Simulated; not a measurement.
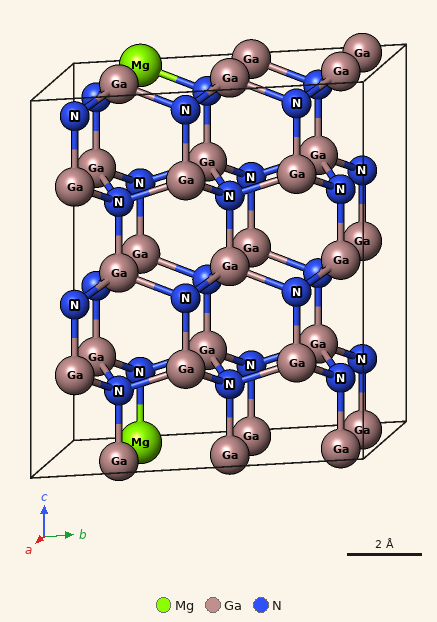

**Figure 1.** The structure as given in the input (ball-and-stick view of the cell of the calculation, seen slightly off an axis). An atom can appear more than once, as a periodic image. Near neighbours in the periodic cell (some may lie outside the picture): Mg has 4 N at 1.94 to 1.95 Å; Ga has 4 N at 1.94 to 1.95 Å; N has 3 Ga at 1.94 to 1.95 Å and 1 Mg at 1.94 to 1.95 Å; N has 4 Ga at 1.94 to 1.95 Å.

**Field-gradient calculation, with input and output: MgGa23N24 (charge −1) (part 1 of 2)**

The run: field-gradient calculation of MgGa23N24 (defect cell, 48 atoms in the cell, total charge −1). Method and program: DFT, PBE, plane waves, PAW, no spin polarisation.

The structure derives from an entry of the Crystallography Open Database.

**Input file**
```yaml
crystal:
  lattice:
    - [6.36, 0.0, 0.0]
    - [-4.77, 8.261882352, 0.0]
    - [0.0, 0.0, 10.332]
  atoms:
    - { symbol: Mg, position: [0.1666666666, 0.2222222222, 0.0] }
    - { symbol: Ga, position: [0.1666666666, 0.2222222222, 0.5] }
    - { symbol: Ga, position: [0.1666666666, 0.5555555556, 0.0] }
    - { symbol: Ga, position: [0.1666666666, 0.5555555556, 0.5] }
    - { symbol: Ga, position: [0.1666666666, 0.8888888889, 0.0] }
    - { symbol: Ga, position: [0.1666666666, 0.8888888889, 0.5] }
    - { symbol: Ga, position: [0.6666666666, 0.2222222222, 0.0] }
    - { symbol: Ga, position: [0.6666666666, 0.2222222222, 0.5] }
    - { symbol: Ga, position: [0.6666666666, 0.5555555556, 0.0] }
    - { symbol: Ga, position: [0.6666666666, 0.5555555556, 0.5] }
    - { symbol: Ga, position: [0.6666666666, 0.8888888889, 0.0] }
    - { symbol: Ga, position: [0.6666666666, 0.8888888889, 0.5] }
    - { symbol: Ga, position: [0.3333333334, 0.1111111111, 0.25] }
    - { symbol: Ga, position: [0.3333333334, 0.1111111111, 0.75] }
    - { symbol: Ga, position: [0.3333333334, 0.4444444444, 0.25] }
    - { symbol: Ga, position: [0.3333333334, 0.4444444444, 0.75] }
    - { symbol: Ga, position: [0.3333333334, 0.7777777778, 0.25] }
    - { symbol: Ga, position: [0.3333333334, 0.7777777778, 0.75] }
    - { symbol: Ga, position: [0.8333333334, 0.1111111111, 0.25] }
    - { symbol: Ga, position: [0.8333333334, 0.1111111111, 0.75] }
    - { symbol: Ga, position: [0.8333333334, 0.4444444444, 0.25] }
    - { symbol: Ga, position: [0.8333333334, 0.4444444444, 0.75] }
    - { symbol: Ga, position: [0.8333333334, 0.7777777778, 0.25] }
    - { symbol: Ga, position: [0.8333333334, 0.7777777778, 0.75] }
    - { symbol: "N", position: [0.1666666666, 0.2222222222, 0.1875] }
    - { symbol: "N", position: [0.1666666666, 0.2222222222, 0.6875] }
    - { symbol: "N", position: [0.1666666666, 0.5555555556, 0.1875] }
    - { symbol: "N", position: [0.1666666666, 0.5555555556, 0.6875] }
    - { symbol: "N", position: [0.1666666666, 0.8888888889, 0.1875] }
    - { symbol: "N", position: [0.1666666666, 0.8888888889, 0.6875] }
    - { symbol: "N", position: [0.6666666666, 0.2222222222, 0.1875] }
    - { symbol: "N", position: [0.6666666666, 0.2222222222, 0.6875] }
    - { symbol: "N", position: [0.6666666666, 0.5555555556, 0.1875] }
    - { symbol: "N", position: [0.6666666666, 0.5555555556, 0.6875] }
    - { symbol: "N", position: [0.6666666666, 0.8888888889, 0.1875] }
    - { symbol: "N", position: [0.6666666666, 0.8888888889, 0.6875] }
    - { symbol: "N", position: [0.3333333334, 0.1111111111, 0.4375] }
    - { symbol: "N", position: [0.3333333334, 0.1111111111, 0.9375] }
    - { symbol: "N", position: [0.3333333334, 0.4444444444, 0.4375] }
    - { symbol: "N", position: [0.3333333334, 0.4444444444, 0.9375] }
    - { symbol: "N", position: [0.3333333334, 0.7777777778, 0.4375] }
    - { symbol: "N", position: [0.3333333334, 0.7777777778, 0.9375] }
    - { symbol: "N", position: [0.8333333334, 0.1111111111, 0.4375] }
    - { symbol: "N", position: [0.8333333334, 0.1111111111, 0.9375] }
    - { symbol: "N", position: [0.8333333334, 0.4444444444, 0.4375] }
    - { symbol: "N", position: [0.8333333334, 0.4444444444, 0.9375] }
    - { symbol: "N", position: [0.8333333334, 0.7777777778, 0.4375] }
    - { symbol: "N", position: [0.8333333334, 0.7777777778, 0.9375] }
total_charge: -1
kpoints:
  mp_grid: { grid: [5, 4, 2] }
scf:
  occupations: { method: fermi_dirac, width: 0.01 }
  n_extra_bands: 16
hamiltonian:
  xc: pbe
  pseudopotentials: { kind: paw }
output:
  forces: true
  stress: true
  populations: true
  efg:
    quadrupole_moments_barn: { Mg: 0.1994, Ga: 0.107, "N": 0.02044 }
    contact_densities: true
```

Machine: 4 threads of AMD EPYC (Zen 3), 24 GiB of memory available, shared host.

Launched with:
```bash
dft run input.yaml --threads 4 --pin off --max-ram 8192MiB --backend cpu --events-out ev --progress --plain --runs-dir out
```

**The program's output**
```
scf.n_extra_bands = 16 over 215 filled bands (N_el = 430.0): the run solves 231 bands
Engine: dft, x86_64-unknown-linux-gnu
Pseudopotentials: kind: paw
Pseudopotential: Mg, paw, valence charge 10, recommended cutoff 420 eV (normal), Mg.paw
Pseudopotential: Ga, paw, valence charge 13, recommended cutoff 420 eV (normal), Ga.paw
Pseudopotential: N, paw, valence charge 5, recommended cutoff 420 eV (normal), N.paw
Functional definition: PBE
  parameter kappa = 0.804
  parameter beta = 0.06672455060314922
  exchange = pbe_x(kappa = kappa, mu = beta*pi^2/3)
  correlation = pbe_c(beta = beta)
Crystal: 48 atoms, lattice volume = 542.901 Å³
Basis set: ecut = 420 eV, 10583 PW (Γ), exchange–correlation on 90×128×144 points (8 copies of the dense FFT grid, shifted against one another)
Bands: 231, of which v1, the nominal top of the filled ones, is band 215 counted from 1 (214 counted from 0)
Symmetry: 1 space group operations
Space group: P1 (ITA 1), of the structure as read, at distance tolerance 8.2e-5 Å
k-points: 22 of 40 (time reversal used)
Non-local potential: Mg, projectors of the file, l = 0: 3, l = 1: 2, l = 2: 1
Non-local potential: Ga, projectors of the file, l = 0: 2, l = 1: 2, l = 2: 3, l = 3: 1
Non-local potential: N, projectors of the file, l = 0: 2, l = 1: 2, l = 2: 1
PAW form: soft (Blöchl's): semilocal exchange-correlation on the pseudo side does not see the compensation charge
PAW one-centre angular grid: Mg, 110 points (default); XC on 64 Gauss nodes
PAW one-centre angular grid: Ga, 590 points (default); XC on 64 Gauss nodes
PAW one-centre angular grid: N, 110 points (default); XC on 64 Gauss nodes
Initial density: superposition of atomic densities (neutral atoms scaled as one to the charged cell's electrons: chi_scale 0, normalization atom), corrected by the library's trained network
Initial wavefunctions: pseudopotential atomic-orbital guess
Functional: x = pbe(κ = 0.804, μ = 0.2195149727645171), c = pbe(β = 0.06672455060314922)
SCF iter   1: F=—  HF=-98159.355791 eV  |F-HF|=—  |Δ(HF+E_count)|=         —  Δρ=1.06e-2  dr2=3.47e-1  ethr=1.77e-3  ⟨swp⟩=6.2  Hψ=21500  notcnv=0  defer=27
preconditioner: auto → Resta (q_TF=auto, 2.624 Å⁻¹)  ε∞=5.9  [insulator: Δε(μ)=1.749 eV  Ē_g=14.733 eV  σ=0.010 eV  W_gap=1.00  n_scr=166 (ndim 8)  ℏωp=32.7 eV  f_vac=0.008  D(μ)=0.00/eV (n_scr^D=0)  ε∞_Penn≈5.9]
SCF iter   2: F=—  HF=-98159.230041 eV  |F-HF|=—  |Δ(HF+E_count)|=   1.26e-1  Δρ=3.43e-3  dr2=4.66e-2  ethr=8.06e-5  ⟨swp⟩=2.0  Hψ=10567  notcnv=0  defer=213
SCF iter   3: F=—  HF=-98159.205439 eV  |F-HF|=—  |Δ(HF+E_count)|=   2.46e-2  Δρ=1.63e-3  dr2=1.41e-2  ethr=1.08e-5  ⟨swp⟩=2.1  Hψ=9718  notcnv=0  defer=213
SCF iter   4: F=—  HF=-98159.202775 eV  |F-HF|=—  |Δ(HF+E_count)|=   2.66e-3  Δρ=5.39e-4  dr2=9.87e-4  ethr=3.29e-6  ⟨swp⟩=2.1  Hψ=9528  notcnv=0  defer=213
SCF iter   5: F=—  HF=-98159.203925 eV  |F-HF|=—  |Δ(HF+E_count)|=   1.15e-3  Δρ=2.11e-4  dr2=2.14e-4  ethr=2.30e-7  ⟨swp⟩=2.0  Hψ=9617  notcnv=0  defer=213
SCF iter   6: F=—  HF=-98159.203903 eV  |F-HF|=—  |Δ(HF+E_count)|=   2.16e-5  Δρ=4.91e-5  dr2=1.28e-5  ethr=4.97e-8  ⟨swp⟩=2.0  Hψ=9083  notcnv=0  defer=213
SCF iter   7: F=—  HF=-98159.203947 eV  |F-HF|=—  |Δ(HF+E_count)|=   4.40e-5  Δρ=2.44e-5  dr2=3.18e-6  ethr=2.98e-9  ⟨swp⟩=2.0  Hψ=9618  notcnv=0  defer=213
SCF iter   8: F=—  HF=-98159.203947 eV  |F-HF|=—  |Δ(HF+E_count)|=   2.65e-7  Δρ=7.02e-6  dr2=2.22e-7  ethr=7.39e-10  ⟨swp⟩=2.0  Hψ=9599  notcnv=0  defer=213
SCF iter   9: F=-98159.203948 eV  HF=-98159.203948 eV  |F-HF|=5.03e-9  |Δ(HF+E_count)|=   1.93e-7  Δρ=2.76e-6  dr2=3.67e-8  ethr=2.33e-11  ⟨swp⟩=9.5  Hψ=22123  notcnv=0
SCF 1 converged in 9 iterations: F = -98159.203948 eV  dr2 = 3.67e-8
  greatest PAW one-centre occupation: 1.000 electrons in one spin orbital (limit 2), on the Mg atom at site 0 (counted from 0), in its partial waves of l = 1
SCF converged after 9 iterations
Free energy (F): -98159.203948 eV
Harris-Foulkes:  -98159.203948 eV  (|F-HF|=5.03e-9)
Internal energy: -98159.203948 eV  (E = F + TS)
E sigma→0 (E₀):  -98159.203948 eV
Fermi energy:    10.881003 eV
--- Per-component energies (eV) ---
  E_band       = -376.231855
  E_kinetic    = 5923.799052
  E_local      = -46503.747207  (includes V_loc(G=0)·N_el)
  E_nonlocal   = 11055.795387
  E_hartree    = 21235.163738
  E_xc         = -3069.099973
  E_vxc        = -3222.116746  (∫ρ·V_xc dr)
  E_paw        = -49185.768851  (= ΣΔE_a)
  E_vpaw       = -10100.293216  (= ΣTr[D̂ρ^β])
  E_aug_tail   = 0.000711  (compensation charges beyond the density's cutoff)
  E_ewald      = -37615.346803
  E_smearing   = -0.000000  (= −TS)
  E_closure    = 0.000000  (closes the sum)
  E_deformation_potential = -18.067549  (in the stress; not in F)
  Σ components = -98159.203948   (vs F -98159.203948, Δ=0.00e0)
--- Forces (eV/Å), atoms counted from 1 ---
  atom   1  Mg     0.00614492    -0.05441772    -0.27466840
  atom   2  Ga     0.00044751    -0.02048948    -0.16691380
  atom   3  Ga     0.51994519    -0.27409196    -0.51361190
  atom   4  Ga     0.03444398    -0.03499543    -0.05131527
  atom   5  Ga     0.07033156     0.73786232    -0.53036685
  atom   6  Ga     0.00675330     0.07951708    -0.04889185
  atom   7  Ga    -0.01177547    -0.69202005    -0.65905010
  atom   8  Ga    -0.00045956    -0.06766986    -0.01552772
  atom   9  Ga    -0.52135339    -0.31978639    -0.49951987
  atom  10  Ga    -0.03442332    -0.03476042    -0.05155043
  atom  11  Ga    -0.06999262     0.67914345    -0.52026725
  atom  12  Ga    -0.00676720     0.07793837    -0.04823688
  atom  13  Ga    -0.51460092     0.39458251    -0.55466438
  atom  14  Ga     0.06178546     0.03669521     0.79215279
  atom  15  Ga    -0.00745501    -0.69164529    -0.52815582
  atom  16  Ga    -0.00163108    -0.03489586     0.70350103
  atom  17  Ga    -0.01471917    -0.01256874    -0.32467110
  atom  18  Ga     0.01921182     0.04386957     0.16340524
  atom  19  Ga     0.51461234     0.40163874    -0.55015066
  atom  20  Ga    -0.06150058     0.03796418     0.78065485
  atom  21  Ga     0.00751843    -0.11809387    -0.31600996
  atom  22  Ga     0.00189908    -0.10321722     0.10325017
  atom  23  Ga     0.01471678     0.02618341    -0.30957888
  atom  24  Ga    -0.01933043     0.01594164     0.10232830
  atom  25  N     -0.00044019     0.01056975     1.82131376
  atom  26  N     -0.00133356     0.01762267    -0.28034449
  atom  27  N     -0.10837333     0.14796287     0.36167867
  atom  28  N     -0.09114082     0.05745390    -0.12600844
  atom  29  N      0.05672351    -0.19333881     0.37077557
  atom  30  N     -0.01997287    -0.13929863    -0.13539436
  atom  31  N      0.00084762     0.07009339     0.45938479
  atom  32  N      0.00126933     0.14409760    -0.24844472
  atom  33  N      0.10848839     0.16847737     0.35154540
  atom  34  N      0.09123503     0.06044740    -0.11822856
  atom  35  N     -0.05669470    -0.21041712     0.36421640
  atom  36  N      0.01991240    -0.14139012    -0.13084234
  atom  37  N      0.11151518    -0.10380747     0.32693032
  atom  38  N      1.08534759    -0.74910271    -0.39236613
  atom  39  N      0.00176051     0.18078514     0.32333542
  atom  40  N      0.01043568     1.52318898    -0.38225192
  atom  41  N     -0.00224215    -0.01296895     0.15481870
  atom  42  N     -0.11794524    -0.23079671     0.14169395
  atom  43  N     -0.11148330    -0.10589276     0.32535704
  atom  44  N     -1.08202351    -0.77761176    -0.39164250
  atom  45  N     -0.00171082     0.05181914     0.14515749
  atom  46  N     -0.00667369     0.21921879     0.10831687
  atom  47  N      0.00226640    -0.01049556     0.14710512
  atom  48  N      0.11643241    -0.04933223     0.12171424
  max |Σ_I F_I| component: 3.85e-5 eV/Å
--- Stress (GPa, compression-positive) ---
        6.417266      -0.000933      -0.001109
       -0.000933       6.387735       0.014033
       -0.001109       0.014034       8.355213
  P = ⅓ Tr σ = 7.0534 GPa (70.534 kbar)
--- PAW observables at the nuclei: V_zz in 10²¹ V/m², potentials from the cell's mean, atoms counted from 1 ---
  atom   1  Mg V_zz =    +0.064966   η = 0.2254   by run symmetry: allowed   C_q = +0.3132 MHz
            electrostatic potential = -1109.367257 V   contact ρ = 7799.215035 e/Å³
  atom   2  Ga V_zz =    -0.730263   η = 0.0845   by run symmetry: allowed   C_q = -1.8894 MHz
            electrostatic potential = -4134.399029 V   contact ρ = 187399.807210 e/Å³
  atom   3  Ga V_zz =    -1.252056   η = 0.6121   by run symmetry: allowed   C_q = -3.2394 MHz
            electrostatic potential = -4134.749947 V   contact ρ = 187399.959104 e/Å³
  atom   4  Ga V_zz =    -0.521552   η = 0.5643   by run symmetry: allowed   C_q = -1.3494 MHz
            electrostatic potential = -4134.322946 V   contact ρ = 187399.903730 e/Å³
  atom   5  Ga V_zz =    -1.471232   η = 0.4636   by run symmetry: allowed   C_q = -3.8064 MHz
            electrostatic potential = -4134.761189 V   contact ρ = 187399.883204 e/Å³
  atom   6  Ga V_zz =    -0.558292   η = 0.6189   by run symmetry: allowed   C_q = -1.4444 MHz
            electrostatic potential = -4134.324474 V   contact ρ = 187399.900653 e/Å³
  atom   7  Ga V_zz =    +1.789645   η = 0.3971   by run symmetry: allowed   C_q = +4.6303 MHz
            electrostatic potential = -4134.956186 V   contact ρ = 187399.704101 e/Å³
  atom   8  Ga V_zz =    -0.669387   η = 0.2948   by run symmetry: allowed   C_q = -1.7319 MHz
            electrostatic potential = -4134.379599 V   contact ρ = 187399.928662 e/Å³
  atom   9  Ga V_zz =    -1.345266   η = 0.3657   by run symmetry: allowed   C_q = -3.4805 MHz
            electrostatic potential = -4134.727955 V   contact ρ = 187399.901166 e/Å³
  atom  10  Ga V_zz =    -0.512710   η = 0.5768   by run symmetry: allowed   C_q = -1.3265 MHz
            electrostatic potential = -4134.321847 V   contact ρ = 187399.902828 e/Å³
  atom  11  Ga V_zz =    -1.574864   η = 0.3361   by run symmetry: allowed   C_q = -4.0746 MHz
            electrostatic potential = -4134.739985 V   contact ρ = 187399.758005 e/Å³
  atom  12  Ga V_zz =    -0.555695   η = 0.6358   by run symmetry: allowed   C_q = -1.4377 MHz
            electrostatic potential = -4134.323611 V   contact ρ = 187399.898823 e/Å³
  atom  13  Ga V_zz =    -1.363837   η = 0.2581   by run symmetry: allowed   C_q = -3.5286 MHz
            electrostatic potential = -4134.651426 V   contact ρ = 187399.821663 e/Å³
  atom  14  Ga V_zz =    -2.115214   η = 0.2514   by run symmetry: allowed   C_q = -5.4726 MHz
            electrostatic potential = -4134.666840 V   contact ρ = 187399.738774 e/Å³
  atom  15  Ga V_zz =    -1.485477   η = 0.2453   by run symmetry: allowed   C_q = -3.8433 MHz
            electrostatic potential = -4134.608741 V   contact ρ = 187399.792480 e/Å³
  atom  16  Ga V_zz =    -1.993256   η = 0.2937   by run symmetry: allowed   C_q = -5.1570 MHz
            electrostatic potential = -4134.615723 V   contact ρ = 187399.735529 e/Å³
  atom  17  Ga V_zz =    +0.249432   η = 0.6309   by run symmetry: allowed   C_q = +0.6453 MHz
            electrostatic potential = -4134.417659 V   contact ρ = 187399.998525 e/Å³
  atom  18  Ga V_zz =    -0.704232   η = 0.0656   by run symmetry: allowed   C_q = -1.8220 MHz
            electrostatic potential = -4134.430394 V   contact ρ = 187399.732955 e/Å³
  atom  19  Ga V_zz =    -1.370657   η = 0.2780   by run symmetry: allowed   C_q = -3.5462 MHz
            electrostatic potential = -4134.648577 V   contact ρ = 187399.817608 e/Å³
  atom  20  Ga V_zz =    -2.097428   η = 0.2550   by run symmetry: allowed   C_q = -5.4266 MHz
            electrostatic potential = -4134.663440 V   contact ρ = 187399.735254 e/Å³
  atom  21  Ga V_zz =    -0.324333   η = 0.4310   by run symmetry: allowed   C_q = -0.8391 MHz
            electrostatic potential = -4134.434357 V   contact ρ = 187399.872491 e/Å³
  atom  22  Ga V_zz =    -0.702410   η = 0.3253   by run symmetry: allowed   C_q = -1.8173 MHz
            electrostatic potential = -4134.442374 V   contact ρ = 187399.730603 e/Å³
  atom  23  Ga V_zz =    +0.215456   η = 0.3005   by run symmetry: allowed   C_q = +0.5574 MHz
            electrostatic potential = -4134.407884 V   contact ρ = 187399.928153 e/Å³
  atom  24  Ga V_zz =    -0.646514   η = 0.0450   by run symmetry: allowed   C_q = -1.6727 MHz
            electrostatic potential = -4134.418219 V   contact ρ = 187399.747475 e/Å³
  atom  25  N  V_zz =    -3.944347   η = 0.0350   by run symmetry: allowed   C_q = -1.9494 MHz
            electrostatic potential = -518.929985 V   contact ρ = 1414.079009 e/Å³
  atom  26  N  V_zz =    +0.049890   η = 0.9180   by run symmetry: allowed   C_q = +0.0247 MHz
            electrostatic potential = -518.031747 V   contact ρ = 1413.945119 e/Å³
  atom  27  N  V_zz =    +0.149336   η = 0.7330   by run symmetry: allowed   C_q = +0.0738 MHz
            electrostatic potential = -517.988335 V   contact ρ = 1413.895220 e/Å³
  atom  28  N  V_zz =    -0.183636   η = 0.5742   by run symmetry: allowed   C_q = -0.0908 MHz
            electrostatic potential = -517.923193 V   contact ρ = 1413.893813 e/Å³
  atom  29  N  V_zz =    +0.185152   η = 0.7378   by run symmetry: allowed   C_q = +0.0915 MHz
            electrostatic potential = -517.991651 V   contact ρ = 1413.892938 e/Å³
  atom  30  N  V_zz =    -0.236226   η = 0.3277   by run symmetry: allowed   C_q = -0.1168 MHz
            electrostatic potential = -517.927140 V   contact ρ = 1413.891106 e/Å³
  atom  31  N  V_zz =    +0.350070   η = 0.3828   by run symmetry: allowed   C_q = +0.1730 MHz
            electrostatic potential = -518.096615 V   contact ρ = 1413.900523 e/Å³
  atom  32  N  V_zz =    +0.240878   η = 0.2268   by run symmetry: allowed   C_q = +0.1191 MHz
            electrostatic potential = -518.009920 V   contact ρ = 1413.899251 e/Å³
  atom  33  N  V_zz =    +0.143362   η = 0.7776   by run symmetry: allowed   C_q = +0.0709 MHz
            electrostatic potential = -517.978248 V   contact ρ = 1413.894597 e/Å³
  atom  34  N  V_zz =    -0.190222   η = 0.5467   by run symmetry: allowed   C_q = -0.0940 MHz
            electrostatic potential = -517.920246 V   contact ρ = 1413.891957 e/Å³
  atom  35  N  V_zz =    +0.180347   η = 0.6265   by run symmetry: allowed   C_q = +0.0891 MHz
            electrostatic potential = -517.982078 V   contact ρ = 1413.890463 e/Å³
  atom  36  N  V_zz =    -0.231087   η = 0.2894   by run symmetry: allowed   C_q = -0.1142 MHz
            electrostatic potential = -517.925273 V   contact ρ = 1413.886226 e/Å³
  atom  37  N  V_zz =    -0.340157   η = 0.4230   by run symmetry: allowed   C_q = -0.1681 MHz
            electrostatic potential = -517.916709 V   contact ρ = 1413.915199 e/Å³
  atom  38  N  V_zz =    -4.403831   η = 0.1055   by run symmetry: allowed   C_q = -2.1765 MHz
            electrostatic potential = -519.107689 V   contact ρ = 1413.954976 e/Å³
  atom  39  N  V_zz =    -0.312732   η = 0.4421   by run symmetry: allowed   C_q = -0.1546 MHz
            electrostatic potential = -517.890207 V   contact ρ = 1413.913848 e/Å³
  atom  40  N  V_zz =    -4.155847   η = 0.0920   by run symmetry: allowed   C_q = -2.0540 MHz
            electrostatic potential = -518.987270 V   contact ρ = 1413.999057 e/Å³
  atom  41  N  V_zz =    -0.065478   η = 0.6321   by run symmetry: allowed   C_q = -0.0324 MHz
            electrostatic potential = -517.807957 V   contact ρ = 1413.885730 e/Å³
  atom  42  N  V_zz =    +0.654502   η = 0.9955   by run symmetry: allowed   C_q = +0.3235 MHz
            electrostatic potential = -518.188908 V   contact ρ = 1413.934073 e/Å³
```

Run time: the run behind this (48 atoms in its input) took 1.9 min of wall time on 4 threads of AMD EPYC 7B13 (Zen 3). The machine was shared with other jobs. The program was a development build.
